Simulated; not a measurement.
# Elastic-constant calculation of SiO2 (part 1 of 2)

- system: SiO2 (P6₃22, 12 atoms in the cell)
- method: DFT LDA, scalar-relativistic, plane waves, PAW, no spin polarisation

The structure derives from a Materials Project entry. It belongs to a series of runs on one base structure; here: elastic and piezoelectric constants, atoms clamped.

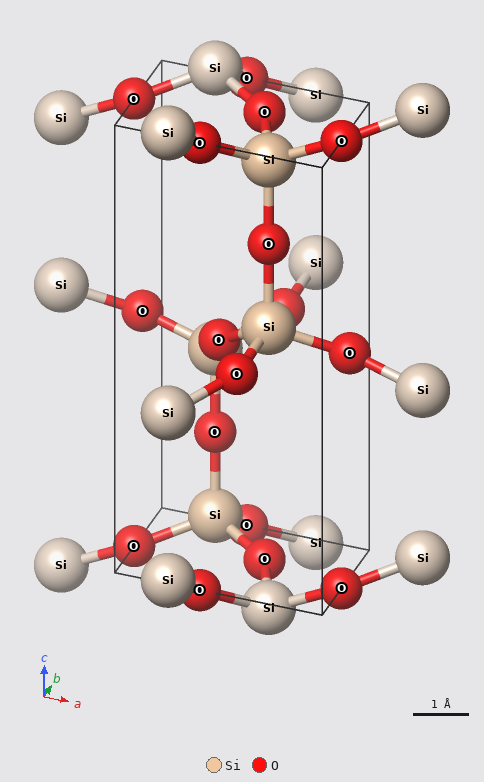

**Figure 1.** The structure as given in the input (ball-and-stick view of the cell of the calculation, seen slightly off an axis; neighbours outside the cell are drawn fainter). An atom can appear more than once, as a periodic image.

## Results in brief

| quantity | value |
| --- | --- |
| outcome | converged |
| space group (tolerance 0.01 Å) | P6₃22 (182) |
| electrons treated | 64 |
| free energy | −6890.6776 eV |
| Fermi energy | 0.493 eV |
| gap on the k-point mesh | 5.42 eV |
| pressure | 0.00 GPa |
| bulk modulus (Hill) | 162.6 GPa |
| shear modulus (Hill) | 106.7 GPa |
| largest force (length of the vector) | under 0.001 eV/Å |
| elastic stability | stable |
| hardware | 4 threads of Intel Xeon @ 2.90GHz (Ice Lake), 192 GiB of memory available, shared host |
| wall time | 98 s (CPU time 6 min) |
| peak memory | 0.82 GiB |

## Input
```yaml
crystal:
  lattice:
    - [5.0120154882, 0.0, 0.0]
    - [-2.5060077441, 4.340532737, 0.0]
    - [0.0, 0.0, 8.539682565]
  atoms:
    - { symbol: Si, position: [0.6666666667, 0.3333333333, 0.9370347152] }
    - { symbol: Si, position: [0.6666666667, 0.3333333333, 0.5629652848] }
    - { symbol: Si, position: [0.3333333333, 0.6666666667, 0.0629652848] }
    - { symbol: Si, position: [0.3333333333, 0.6666666667, 0.4370347152] }
    - { symbol: O, position: [0.0, 0.4114579434, 0.0] }
    - { symbol: O, position: [0.4114579434, 0.4114579434, 0.5] }
    - { symbol: O, position: [0.5885420566, 0.0, 0.5] }
    - { symbol: O, position: [0.5885420566, 0.5885420566, 0.0] }
    - { symbol: O, position: [0.0, 0.5885420566, 0.5] }
    - { symbol: O, position: [0.6666666667, 0.3333333333, 0.75] }
    - { symbol: O, position: [0.3333333333, 0.6666666667, 0.25] }
    - { symbol: O, position: [0.4114579434, 0.0, 0.0] }
basis:
  ecutwfc: 420
kpoints:
  mp_grid: { grid: [6, 6, 4] }
hamiltonian:
  xc: lda
scf:
  occupations: { method: fixed }
output:
  forces: true
  stress: true
  eigenvalues: true
  polarization: {}
elastic:
  mode: clamped_ion
  stencil: two_point
```

Launch command:
```bash
dft run input.yaml --threads 4 --pin off --max-ram 12288MiB --backend cpu --events-out ev --progress --plain --runs-dir out
```

## Output
```
Engine: dft, x86_64-unknown-linux-gnu
Pseudopotentials: kind: paw
Pseudopotential: Si, paw, valence charge 4, recommended cutoff 420 eV (normal), Si.paw
Pseudopotential: O, paw, valence charge 6, recommended cutoff 420 eV (normal), O.paw
Functional definition: SPW92
  exchange = slater_x
  correlation = pw_c
Crystal: 12 atoms, lattice volume = 185.779 Å³
Basis set: ecut = 420 eV, 3671 PW (Γ)
Bands: 44, of which v1, the nominal top of the filled ones, is band 32 counted from 1 (31 counted from 0)
Symmetry: 12 space group operations
Space group: P6322 (ITA 182), of the structure as read, at distance tolerance 5.7e-5 Å
k-points: 21 of 144 (time reversal used)
Non-local potential: Si, projectors of the file, l = 0: 2, l = 1: 2, l = 2: 2
Non-local potential: O, projectors of the file, l = 0: 2, l = 1: 2, l = 2: 1
PAW form: soft (Blöchl's): semilocal exchange-correlation on the pseudo side does not see the compensation charge
PAW frozen core: Si, regenerated for the run's functional, and the local potential with it (the file was generated under x = pbe(κ = 0.804, μ = 0.2195149727645171), c = pbe(β = 0.06672455060314922))
PAW frozen core: O, regenerated for the run's functional, and the local potential with it (the file was generated under x = pbe(κ = 0.804, μ = 0.2195149727645171), c = pbe(β = 0.06672455060314922))
PAW one-centre angular grid: Si, 110 points (default); XC on 64 Gauss nodes
PAW one-centre angular grid: O, 110 points (default); XC on 64 Gauss nodes
Initial density: superposition of atomic densities (neutral atoms: chi_scale 0, normalization atom), corrected by the library's trained network
Initial wavefunctions: pseudopotential atomic-orbital guess
Functional: x = slater, c = lda
SCF iter   1: F=—  HF=-6890.747747 eV  |F-HF|=—  |Δ(HF+E_count)|=         —  Δρ=1.20e-2  dr2=2.38e-1  ethr=1.77e-3  ⟨swp⟩=4.5  Hψ=3970  notcnv=0  defer=193
preconditioner: auto → Resta (q_TF=auto, 2.284 Å⁻¹)  ε∞=2.8  [insulator: Δε(μ)=5.238 eV  Ē_g=16.288 eV  n_scr=36 (ndim 8)  ℏωp=21.8 eV  f_vac=0.277  ε∞_Penn≈2.8]
SCF iter   2: F=—  HF=-6890.680132 eV  |F-HF|=—  |Δ(HF+E_count)|=   6.76e-2  Δρ=3.20e-3  dr2=5.88e-3  ethr=3.71e-4  ⟨swp⟩=2.1  Hψ=1640  notcnv=0  defer=210
SCF iter   3: F=—  HF=-6890.678355 eV  |F-HF|=—  |Δ(HF+E_count)|=   1.78e-3  Δρ=1.39e-3  dr2=1.92e-3  ethr=9.18e-6  ⟨swp⟩=3.0  Hψ=1505  notcnv=0  defer=210
SCF iter   4: F=—  HF=-6890.677843 eV  |F-HF|=—  |Δ(HF+E_count)|=   5.11e-4  Δρ=6.11e-4  dr2=4.00e-4  ethr=3.00e-6  ⟨swp⟩=1.0  Hψ=832  notcnv=0  defer=210
SCF iter   5: F=—  HF=-6890.677734 eV  |F-HF|=—  |Δ(HF+E_count)|=   1.10e-4  Δρ=1.34e-4  dr2=2.33e-5  ethr=6.24e-7  ⟨swp⟩=1.0  Hψ=832  notcnv=0  defer=199
SCF iter   6: F=—  HF=-6890.677726 eV  |F-HF|=—  |Δ(HF+E_count)|=   7.54e-6  Δρ=3.38e-5  dr2=1.64e-6  ethr=3.64e-8  ⟨swp⟩=2.0  Hψ=1295  notcnv=0  defer=125
SCF iter   7: F=—  HF=-6890.677630 eV  |F-HF|=—  |Δ(HF+E_count)|=   9.57e-5  Δρ=5.48e-6  dr2=4.15e-8  ethr=2.56e-9  ⟨swp⟩=2.0  Hψ=1372  notcnv=0  defer=104
SCF iter   8: F=—  HF=-6890.677630 eV  |F-HF|=—  |Δ(HF+E_count)|=   5.36e-8  Δρ=8.22e-7  dr2=1.34e-9  ethr=6.48e-11  ⟨swp⟩=2.1  Hψ=1374  notcnv=0  defer=104
SCF iter   9: F=—  HF=-6890.677630 eV  |F-HF|=—  |Δ(HF+E_count)|=   4.34e-9  Δρ=2.17e-7  dr2=1.01e-10  ethr=2.10e-12  ⟨swp⟩=2.0  Hψ=1375  notcnv=0  defer=104
SCF iter  10: F=—  HF=-6890.677630 eV  |F-HF|=—  |Δ(HF+E_count)|=  1.89e-10  Δρ=3.46e-8  dr2=2.96e-12  ethr=1.57e-13 (applied; sched 1.00e-12)  ⟨swp⟩=2.0  Hψ=1371  notcnv=0  defer=104
SCF iter  11: F=-6890.677630 eV  HF=-6890.677630 eV  |F-HF|=2.73e-12  |Δ(HF+E_count)|=  9.09e-13  Δρ=5.91e-9  dr2=8.90e-14  ethr=1.00e-12  ⟨swp⟩=14.3  Hψ=5945  notcnv=0
SCF 1 converged in 11 iterations: F = -6890.677630 eV  dr2 = 8.90e-14
  greatest PAW one-centre occupation: 0.857 electrons in one spin orbital (limit 2), on the O atom at site 6 (counted from 0), in its partial waves of l = 0
Crystal: 12 atoms, lattice volume = 185.408 Å³
Basis set: ecut = 420 eV, 3663 PW (Γ)
Symmetry: 4 space group operations
k-points: 39 of 144 (time reversal used)
Initial density: handed on by an earlier stage of this run
Initial wavefunctions: pseudopotential atomic-orbital guess (no wavefunctions were taken with the density)
iter 1 solved again at ethr=1.20e-5 eV; its pass at ethr=3.10e-3 eV (dr2=7.69e-3 eV) is discarded
SCF iter   1: F=—  HF=-6890.679495 eV  |F-HF|=—  |Δ(HF+E_count)|=         —  Δρ=2.55e-3  dr2=7.04e-3  ethr=1.20e-5  ⟨swp⟩=2.6  Hψ=10316  notcnv=0  defer=389
preconditioner: auto → Resta (q_TF=auto, 2.285 Å⁻¹)  ε∞=2.8  [insulator: Δε(μ)=5.394 eV  Ē_g=16.417 eV  n_scr=36 (ndim 8)  ℏωp=21.8 eV  f_vac=0.269  ε∞_Penn≈2.8]
SCF iter   2: F=—  HF=-6890.677257 eV  |F-HF|=—  |Δ(HF+E_count)|=   2.24e-3  Δρ=6.95e-4  dr2=5.36e-4  ethr=1.10e-5  ⟨swp⟩=2.2  Hψ=2685  notcnv=0  defer=390
SCF iter   3: F=—  HF=-6890.677102 eV  |F-HF|=—  |Δ(HF+E_count)|=   1.55e-4  Δρ=3.31e-4  dr2=1.41e-4  ethr=8.38e-7  ⟨swp⟩=2.1  Hψ=2798  notcnv=0  defer=384
SCF iter   4: F=—  HF=-6890.677046 eV  |F-HF|=—  |Δ(HF+E_count)|=   5.66e-5  Δρ=6.90e-5  dr2=7.01e-6  ethr=2.21e-7  ⟨swp⟩=3.0  Hψ=2929  notcnv=0  defer=340
SCF iter   5: F=—  HF=-6890.677048 eV  |F-HF|=—  |Δ(HF+E_count)|=   2.54e-6  Δρ=2.37e-5  dr2=1.26e-6  ethr=1.10e-8  ⟨swp⟩=2.0  Hψ=2576  notcnv=0  defer=250
SCF iter   6: F=—  HF=-6890.676951 eV  |F-HF|=—  |Δ(HF+E_count)|=   9.73e-5  Δρ=5.60e-6  dr2=9.90e-8  ethr=1.97e-9  ⟨swp⟩=2.1  Hψ=2412  notcnv=0  defer=183
SCF iter   7: F=—  HF=-6890.676951 eV  |F-HF|=—  |Δ(HF+E_count)|=   4.61e-8  Δρ=1.82e-6  dr2=6.67e-9  ethr=1.55e-10  ⟨swp⟩=3.0  Hψ=2858  notcnv=0  defer=183
SCF iter   8: F=—  HF=-6890.676951 eV  |F-HF|=—  |Δ(HF+E_count)|=   4.73e-9  Δρ=1.66e-6  dr2=3.71e-9  ethr=1.04e-11  ⟨swp⟩=2.0  Hψ=2783  notcnv=0  defer=184
SCF iter   9: F=—  HF=-6890.676951 eV  |F-HF|=—  |Δ(HF+E_count)|=  5.43e-10  Δρ=1.57e-7  dr2=4.06e-11  ethr=5.80e-12  ⟨swp⟩=2.0  Hψ=2473  notcnv=0  defer=184
SCF iter  10: F=—  HF=-6890.676951 eV  |F-HF|=—  |Δ(HF+E_count)|=  8.73e-11  Δρ=3.14e-8  dr2=2.23e-12  ethr=6.34e-14 (applied; sched 1.00e-12)  ⟨swp⟩=2.0  Hψ=2590  notcnv=0  defer=184
SCF iter  11: F=-6890.676951 eV  HF=-6890.676951 eV  |F-HF|=3.64e-12  |Δ(HF+E_count)|=    0.00e0  Δρ=5.63e-9  dr2=8.95e-14  ethr=1.00e-12  ⟨swp⟩=3.1  Hψ=6655  notcnv=0
SCF 2 converged in 11 iterations: F = -6890.676951 eV  dr2 = 8.95e-14
  greatest PAW one-centre occupation: 0.857 electrons in one spin orbital (limit 2), on the O atom at site 8 (counted from 0), in its partial waves of l = 0
NSCF: frozen V_eff on 42 k-points
Crystal: 12 atoms, lattice volume = 186.151 Å³
iter 1 solved again at ethr=1.02e-5 eV; its pass at ethr=3.10e-3 eV (dr2=6.53e-3 eV) is discarded
SCF iter   1: F=—  HF=-6890.679980 eV  |F-HF|=—  |Δ(HF+E_count)|=         —  Δρ=2.56e-3  dr2=7.10e-3  ethr=1.02e-5  ⟨swp⟩=2.6  Hψ=10352  notcnv=0  defer=389
preconditioner: auto → Resta (q_TF=auto, 2.284 Å⁻¹)  ε∞=2.8  [insulator: Δε(μ)=5.441 eV  Ē_g=16.418 eV  n_scr=36 (ndim 8)  ℏωp=21.8 eV  f_vac=0.268  ε∞_Penn≈2.8]
SCF iter   2: F=—  HF=-6890.677748 eV  |F-HF|=—  |Δ(HF+E_count)|=   2.23e-3  Δρ=6.96e-4  dr2=5.45e-4  ethr=1.02e-5  ⟨swp⟩=2.2  Hψ=2756  notcnv=0  defer=390
SCF iter   3: F=—  HF=-6890.677589 eV  |F-HF|=—  |Δ(HF+E_count)|=   1.59e-4  Δρ=3.34e-4  dr2=1.45e-4  ethr=8.52e-7  ⟨swp⟩=2.1  Hψ=2798  notcnv=0  defer=387
SCF iter   4: F=—  HF=-6890.677530 eV  |F-HF|=—  |Δ(HF+E_count)|=   5.90e-5  Δρ=6.70e-5  dr2=7.10e-6  ethr=2.26e-7  ⟨swp⟩=2.8  Hψ=2857  notcnv=0  defer=349
SCF iter   5: F=—  HF=-6890.677530 eV  |F-HF|=—  |Δ(HF+E_count)|=   5.73e-7  Δρ=2.29e-5  dr2=1.21e-6  ethr=1.11e-8  ⟨swp⟩=2.0  Hψ=2539  notcnv=0  defer=240
SCF iter   6: F=—  HF=-6890.677435 eV  |F-HF|=—  |Δ(HF+E_count)|=   9.51e-5  Δρ=4.53e-6  dr2=8.28e-8  ethr=1.89e-9  ⟨swp⟩=2.5  Hψ=2451  notcnv=0  defer=188
SCF iter   7: F=—  HF=-6890.677435 eV  |F-HF|=—  |Δ(HF+E_count)|=   4.72e-8  Δρ=1.57e-6  dr2=5.62e-9  ethr=1.29e-10  ⟨swp⟩=3.0  Hψ=2905  notcnv=0  defer=188
SCF iter   8: F=—  HF=-6890.677435 eV  |F-HF|=—  |Δ(HF+E_count)|=   6.02e-9  Δρ=1.79e-6  dr2=4.26e-9  ethr=8.79e-12  ⟨swp⟩=2.0  Hψ=2792  notcnv=0  defer=188
SCF iter   9: F=—  HF=-6890.677435 eV  |F-HF|=—  |Δ(HF+E_count)|=  8.02e-10  Δρ=1.64e-7  dr2=4.30e-11  ethr=6.66e-12  ⟨swp⟩=2.0  Hψ=2503  notcnv=0  defer=188
SCF iter  10: F=—  HF=-6890.677435 eV  |F-HF|=—  |Δ(HF+E_count)|=  1.01e-10  Δρ=3.14e-8  dr2=2.36e-12  ethr=6.73e-14 (applied; sched 1.00e-12)  ⟨swp⟩=2.1  Hψ=2613  notcnv=0  defer=188
SCF iter  11: F=-6890.677435 eV  HF=-6890.677435 eV  |F-HF|=1.82e-12  |Δ(HF+E_count)|=  4.55e-12  Δρ=6.06e-9  dr2=9.92e-14  ethr=1.00e-12  ⟨swp⟩=3.2  Hψ=6580  notcnv=0
SCF 3 converged in 11 iterations: F = -6890.677435 eV  dr2 = 9.92e-14
  greatest PAW one-centre occupation: 0.857 electrons in one spin orbital (limit 2), on the O atom at site 11 (counted from 0), in its partial waves of l = 0
NSCF: frozen V_eff on 42 k-points
iter 1 solved again at ethr=1.29e-5 eV; its pass at ethr=3.10e-3 eV (dr2=8.25e-3 eV) is discarded
SCF iter   1: F=—  HF=-6890.679589 eV  |F-HF|=—  |Δ(HF+E_count)|=         —  Δρ=2.60e-3  dr2=7.58e-3  ethr=1.29e-5  ⟨swp⟩=2.4  Hψ=5540  notcnv=0  defer=209
preconditioner: auto → Resta (q_TF=auto, 2.285 Å⁻¹)  ε∞=2.8  [insulator: Δε(μ)=5.405 eV  Ē_g=16.417 eV  n_scr=36 (ndim 8)  ℏωp=21.8 eV  f_vac=0.268  ε∞_Penn≈2.8]
SCF iter   2: F=—  HF=-6890.677189 eV  |F-HF|=—  |Δ(HF+E_count)|=   2.40e-3  Δρ=7.34e-4  dr2=6.01e-4  ethr=1.18e-5  ⟨swp⟩=2.3  Hψ=1411  notcnv=0  defer=210
SCF iter   3: F=—  HF=-6890.677014 eV  |F-HF|=—  |Δ(HF+E_count)|=   1.75e-4  Δρ=3.44e-4  dr2=1.63e-4  ethr=9.39e-7  ⟨swp⟩=2.0  Hψ=1503  notcnv=0  defer=209
SCF iter   4: F=—  HF=-6890.676953 eV  |F-HF|=—  |Δ(HF+E_count)|=   6.05e-5  Δρ=7.99e-5  dr2=9.60e-6  ethr=2.55e-7  ⟨swp⟩=2.9  Hψ=1585  notcnv=0  defer=182
SCF iter   5: F=—  HF=-6890.676943 eV  |F-HF|=—  |Δ(HF+E_count)|=   1.06e-5  Δρ=2.49e-5  dr2=1.65e-6  ethr=1.50e-8  ⟨swp⟩=2.0  Hψ=1455  notcnv=0  defer=142
SCF iter   6: F=—  HF=-6890.676852 eV  |F-HF|=—  |Δ(HF+E_count)|=   9.07e-5  Δρ=5.10e-6  dr2=9.02e-8  ethr=2.57e-9  ⟨swp⟩=2.3  Hψ=1225  notcnv=0  defer=101
SCF iter   7: F=—  HF=-6890.676852 eV  |F-HF|=—  |Δ(HF+E_count)|=   4.41e-8  Δρ=1.03e-6  dr2=2.89e-9  ethr=1.41e-10  ⟨swp⟩=3.0  Hψ=1568  notcnv=0  defer=101
SCF iter   8: F=—  HF=-6890.676852 eV  |F-HF|=—  |Δ(HF+E_count)|=   3.41e-9  Δρ=1.48e-7  dr2=5.41e-11  ethr=4.51e-12  ⟨swp⟩=2.4  Hψ=1427  notcnv=0  defer=101
SCF iter   9: F=—  HF=-6890.676852 eV  |F-HF|=—  |Δ(HF+E_count)|=  6.91e-11  Δρ=3.19e-8  dr2=1.56e-12  ethr=8.45e-14 (applied; sched 1.00e-12)  ⟨swp⟩=2.3  Hψ=1428  notcnv=0  defer=101
SCF iter  10: F=-6890.676852 eV  HF=-6890.676852 eV  |F-HF|=1.82e-12  |Δ(HF+E_count)|=  1.82e-12  Δρ=5.09e-9  dr2=6.19e-14  ethr=1.00e-12  ⟨swp⟩=5.0  Hψ=3326  notcnv=0
SCF 4 converged in 10 iterations: F = -6890.676852 eV  dr2 = 6.19e-14
NSCF: frozen V_eff on 25 k-points
Basis set: ecut = 420 eV, 3683 PW (Γ)
iter 1 solved again at ethr=1.10e-5 eV; its pass at ethr=3.10e-3 eV (dr2=7.07e-3 eV) is discarded
SCF iter   1: F=—  HF=-6890.679856 eV  |F-HF|=—  |Δ(HF+E_count)|=         —  Δρ=2.61e-3  dr2=7.63e-3  ethr=1.10e-5  ⟨swp⟩=2.5  Hψ=5563  notcnv=0  defer=209
preconditioner: auto → Resta (q_TF=auto, 2.284 Å⁻¹)  ε∞=2.8  [insulator: Δε(μ)=5.430 eV  Ē_g=16.419 eV  n_scr=36 (ndim 8)  ℏωp=21.8 eV  f_vac=0.268  ε∞_Penn≈2.8]
SCF iter   2: F=—  HF=-6890.677472 eV  |F-HF|=—  |Δ(HF+E_count)|=   2.38e-3  Δρ=7.34e-4  dr2=6.09e-4  ethr=1.10e-5  ⟨swp⟩=2.3  Hψ=1485  notcnv=0  defer=210
SCF iter   3: F=—  HF=-6890.677288 eV  |F-HF|=—  |Δ(HF+E_count)|=   1.84e-4  Δρ=3.48e-4  dr2=1.67e-4  ethr=9.52e-7  ⟨swp⟩=2.0  Hψ=1503  notcnv=0  defer=206
SCF iter   4: F=—  HF=-6890.677221 eV  |F-HF|=—  |Δ(HF+E_count)|=   6.72e-5  Δρ=1.06e-4  dr2=1.58e-5  ethr=2.61e-7  ⟨swp⟩=3.0  Hψ=1598  notcnv=0  defer=183
SCF iter   5: F=—  HF=-6890.677215 eV  |F-HF|=—  |Δ(HF+E_count)|=   6.37e-6  Δρ=2.00e-5  dr2=1.57e-6  ethr=2.48e-8  ⟨swp⟩=2.0  Hψ=1430  notcnv=0  defer=134
SCF iter   6: F=—  HF=-6890.677120 eV  |F-HF|=—  |Δ(HF+E_count)|=   9.46e-5  Δρ=4.19e-6  dr2=7.19e-8  ethr=2.45e-9  ⟨swp⟩=2.2  Hψ=1325  notcnv=0  defer=103
SCF iter   7: F=—  HF=-6890.677120 eV  |F-HF|=—  |Δ(HF+E_count)|=   4.49e-8  Δρ=9.76e-7  dr2=2.90e-9  ethr=1.12e-10  ⟨swp⟩=2.8  Hψ=1537  notcnv=0  defer=103
SCF iter   8: F=—  HF=-6890.677120 eV  |F-HF|=—  |Δ(HF+E_count)|=   4.47e-9  Δρ=1.63e-7  dr2=5.16e-11  ethr=4.53e-12  ⟨swp⟩=2.7  Hψ=1471  notcnv=0  defer=103
SCF iter   9: F=—  HF=-6890.677120 eV  |F-HF|=—  |Δ(HF+E_count)|=  9.64e-11  Δρ=3.44e-8  dr2=1.94e-12  ethr=8.06e-14 (applied; sched 1.00e-12)  ⟨swp⟩=2.3  Hψ=1353  notcnv=0  defer=103
SCF iter  10: F=-6890.677120 eV  HF=-6890.677120 eV  |F-HF|=1.82e-12  |Δ(HF+E_count)|=  1.82e-12  Δρ=5.46e-9  dr2=7.88e-14  ethr=1.00e-12  ⟨swp⟩=3.1  Hψ=3665  notcnv=0
SCF 5 converged in 10 iterations: F = -6890.677120 eV  dr2 = 7.88e-14
NSCF: frozen V_eff on 25 k-points
Symmetry: 2 space group operations
k-points: 47 of 144 (time reversal used)
iter 1 solved again at ethr=1.76e-6 eV; its pass at ethr=3.10e-3 eV (dr2=1.12e-3 eV) is discarded
```
